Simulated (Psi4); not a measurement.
**C5H8 (1,1-dimethylallene): M06-2X/def2-SVP**

Aim: the vertical ionisation energy of C5H8 (1,1-dimethylallene) at M06-2X/def2-SVP, from 2 runs. 

The calculation is run with Psi4 1.11.

1 further run of the same task is left out (set aside as unsound or not needed).

**Measured values to compare with.**

From NIST CCCBDB, for the gas: dipole moment 0.55 D.

The runs below are set against these values where they give the same quantity.

## 1. The system as given

C5H8 has 13 atoms, charge 0, and is taken as a singlet. As SMILES, `C=C=C(C)C`. Geometry: relaxed at PBE0-D4/def2-TZVP.

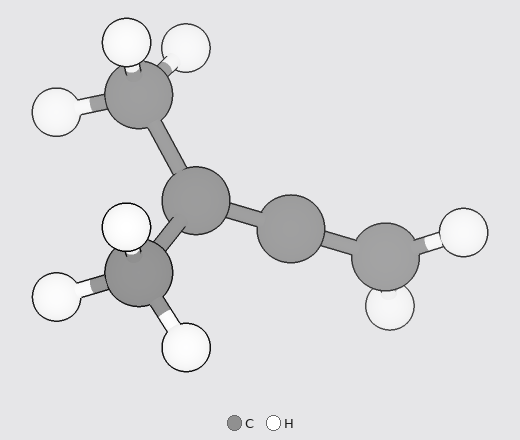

The structure, seen from a chosen angle (carbon grey, hydrogen white).

## 2. Energy and forces at M06-2X/def2-SVP

Input file run.py:

```python
import numpy as np
from ase.calculators.psi4 import Psi4
from ase import Atoms

mol = Atoms(['C', 'C', 'C', 'C', 'C', 'H', 'H', 'H', 'H', 'H', 'H', 'H', 'H'], positions=[
    [-1.820820, 0.665170, -1.416290],
    [-0.833910, 0.304840, -0.648500],
    [0.155090, -0.056520, 0.120770],
    [0.831080, 0.916070, 1.043000],
    [0.672960, -1.465510, 0.126930],
    [-2.851840, 0.603780, -1.080100],
    [-1.649170, 1.040300, -2.421080],
    [0.757220, 0.573430, 2.080400],
    [0.391020, 1.910190, 0.974110],
    [1.897460, 0.989890, 0.805400],
    [0.590230, -1.898640, 1.129240],
    [1.733980, -1.483800, -0.143160],
    [0.126690, -2.099200, -0.570700],
])
calc = Psi4(atoms=mol, method='m06-2x', basis='def2-SVP', memory='1600MB', num_threads=1, charge=0, multiplicity=1, label='calc', reference='rks')
calc.psi4.set_options({'puream': True, 'e_convergence': 1e-09, 'd_convergence': 1e-08, 'scf_type': 'pk', 'dft_radial_points': 99, 'dft_spherical_points': 590})
mol.calc = calc

forces = mol.get_forces()
print(f'energy: {mol.get_potential_energy():.6f} eV')
print('forces / eV A^-1')
print(np.round(forces, 5))
```

Launch:

```
python run.py
```

calc.dat:

```text
[...]
  Running in c1 symmetry.
[...]
  Nuclear repulsion =  157.918133709685065
[...]
  Multiplicity = 1
[...]
  Nalpha       = 19
  Nbeta        = 19
[...]
    Number of basis functions: 110
[...]
   @RKS iter   1:  -194.76919360336800   -3.67574e-01   6.16715e-03 ADIIS/DIIS
[...]
   @RKS iter  12:  -195.03937345542056   -1.67688e-12   1.95976e-09 DIIS
[...]
    Orbital Energies [Eh]
    ---------------------
    Doubly Occupied:
       1A    -10.559783     2A    -10.553453     3A    -10.549660
       4A    -10.549642     5A    -10.549106     6A     -0.908034
       7A     -0.825019     8A     -0.777519     9A     -0.709336
      10A     -0.559665    11A     -0.522452    12A     -0.513610
      13A     -0.494187    14A     -0.488844    15A     -0.451150
      16A     -0.437916    17A     -0.422017    18A     -0.316982
      19A     -0.293649
[...]
  @RKS Final Energy:  -195.03937345542056
   => Energetics <=
    Nuclear Repulsion Energy =            157.9181337096850655
    One-Electron Energy =                -573.1264764511934118
    Two-Electron Energy =                 234.6123374340697296
    DFT Exchange-Correlation Energy =     -14.4433681479819711
    Empirical Dispersion Energy =           0.0000000000000000
    VV10 Nonlocal Energy =                  0.0000000000000000
    Total Energy =                       -195.0393734554205594
[...]
 Multipole Moments:
 ------------------------------------------------------------------------------------
     Multipole            Electronic (a.u.)      Nuclear  (a.u.)        Total (a.u.)
 ------------------------------------------------------------------------------------
 L = 1.  Multiply by 2.5417464519 to convert [e a0] to [Debye]
 Dipole X            :         -1.9615498            2.1392247            0.1776749
 Dipole Y            :          0.7172694           -0.7822296           -0.0649602
 Dipole Z            :         -1.5252010            1.6632938            0.1380928
 Magnitude           :                                                    0.2342175
[...]
  -Total Gradient:
     Atom            X                  Y                   Z
    ------   -----------------  -----------------  -----------------
       1        0.004773377887    -0.001744342047     0.003710587882
       2        0.001356500644    -0.000497442342     0.001052566344
       3       -0.005711437642     0.002094701011    -0.004437599119
       4       -0.000665967418    -0.000227439134    -0.000682102672
       5       -0.000612087093     0.000684922437    -0.000318722619
       6        0.005146042291     0.000466939395    -0.002112255378
       7       -0.001312099922    -0.001871290382     0.005095307643
       8        0.000471502729     0.001544799710    -0.004066992424
       9        0.002012759796    -0.004522750383     0.000326450908
      10       -0.004213764423    -0.000157601979     0.001168678931
      11        0.000477765765     0.001522968207    -0.004072023335
      12       -0.004221465005    -0.000175854488     0.001154582543
[...]
```

Standard output:

```text
energy: -5307.291681 eV
forces / eV A^-1
[[-0.24546  0.0897  -0.19081]
 [-0.06975  0.02558 -0.05413]
 [ 0.29369 -0.10771  0.22819]
 [ 0.03425  0.0117   0.03508]
 [ 0.03147 -0.03522  0.01639]
 [-0.26462 -0.02401  0.10862]
 [ 0.06747  0.09623 -0.26201]
 [-0.02425 -0.07944  0.20913]
 [-0.1035   0.23257 -0.01679]
 [ 0.21668  0.0081  -0.0601 ]
 [-0.02457 -0.07831  0.20939]
 [ 0.21708  0.00904 -0.05937]
 [-0.12829 -0.1483  -0.16344]]
```

It took 53 s on 1 thread of Intel Xeon 6975P-C (Granite Rapids), shared host; peak memory 0.58 GiB.

## 3. The doublet cation

Input file calc.in:

```
memory 1.6 GB

molecule {
  1 2
  C     -1.820820     0.665170    -1.416290
  C     -0.833910     0.304840    -0.648500
  C      0.155090    -0.056520     0.120770
  C      0.831080     0.916070     1.043000
  C      0.672960    -1.465510     0.126930
  H     -2.851840     0.603780    -1.080100
  H     -1.649170     1.040300    -2.421080
  H      0.757220     0.573430     2.080400
  H      0.391020     1.910190     0.974110
  H      1.897460     0.989890     0.805400
  H      0.590230    -1.898640     1.129240
  H      1.733980    -1.483800    -0.143160
  H      0.126690    -2.099200    -0.570700
  symmetry c1
  no_reorient
  no_com
}

set basis def2-SVP
set reference uks
set puream true
set e_convergence 1e-09
set d_convergence 1e-08
set scf_type pk
set dft_radial_points 99
set dft_spherical_points 590
set maxiter 100

energy_value = gradient("m06-2x")
```

Launch:

```
psi4 -i calc.in -o calc.out -n 1
```

calc.out, shortened:

```text
[...]
  Running in c1 symmetry.
[...]
  Nuclear repulsion =  157.918133709685065
[...]
  Multiplicity = 2
[...]
  Nalpha       = 19
  Nbeta        = 18
[...]
    Number of basis functions: 110
[...]
   @UKS iter   1:  -194.53685149185708   -1.35232e-01   5.06095e-03 ADIIS/DIIS
[...]
   @UKS iter  15:  -194.70668662419479   -2.24532e-12   6.34016e-09 DIIS
[...]
   @S^2 Observed:                7.559565599E-01
[...]
  @UKS Final Energy:  -194.70668662419479
   => Energetics <=
    Nuclear Repulsion Energy =            157.9181337096850655
    One-Electron Energy =                -564.3018822358947091
    Two-Electron Energy =                 225.9531897033628809
    DFT Exchange-Correlation Energy =     -14.2761278013480482
    Empirical Dispersion Energy =           0.0000000000000000
    VV10 Nonlocal Energy =                  0.0000000000000000
    Total Energy =                       -194.7066866241947878
[...]
 Multipole Moments:
[...]
  -Total Gradient:
     Atom            X                  Y                   Z
    ------   -----------------  -----------------  -----------------
       1       -0.022809757618     0.008327873108    -0.017748908105
       2        0.093891759242    -0.034305419434     0.073032914168
       3       -0.093152035557     0.034045426337    -0.072440103428
       4        0.012875644553    -0.004049148777     0.010147039893
       5        0.012734032741    -0.005312010039     0.009735412220
       6        0.008789369173     0.001155267740    -0.004495121257
       7       -0.003186659513    -0.003205899068     0.008854800176
       8       -0.000398716249     0.005211380580    -0.004315665268
       9        0.001698608495    -0.004210688697     0.000162411894
      10       -0.005723433540     0.003261401377     0.001640276412
      11       -0.000769915181    -0.000890398319    -0.006680880324
      12       -0.006119459991    -0.002832443215    -0.000742085897
[...]
```

Run time: 100 s. Hardware: 1 thread of Intel Xeon 6975P-C (Granite Rapids), shared host; peak memory 0.57 GiB.

## 4. Results

At M06-2X/def2-SVP:

```
                                          quantity          value
                        singlet C5H8: total energy  -195.03937 Eh
                       singlet C5H8: dipole moment         0.60 D
                         singlet C5H8: HOMO energy       -7.99 eV
                         singlet C5H8: LUMO energy        1.77 eV
                       singlet C5H8: HOMO–LUMO gap        9.76 eV
            singlet C5H8: largest force on an atom     0.387 eV/Å
                      doublet cation: total energy  -194.70669 Eh
doublet cation: HOMO energy (highest over α and β)      -15.03 eV
 doublet cation: LUMO energy (lowest over α and β)       -9.88 eV
                              doublet cation: ⟨S²⟩          0.756
          doublet cation: largest force on an atom     6.366 eV/Å
vertical ionisation energy (to the doublet cation)       9.053 eV
```

What this shows: The vertical ionisation energy comes to 9.05 eV (209 kcal/mol). The largest force (singlet C5H8) is 0.39 eV/Å: the shape isn't a stationary point for this species at this level. −ε(HOMO) before ionisation, 7.99 eV, is 1.06 eV below this ionisation energy. At M06-2X/def2-SVP: Experiment gives 0.55 D for the dipole moment (NIST CCCBDB), so the computed value is 0.05 D (8 %) too high.
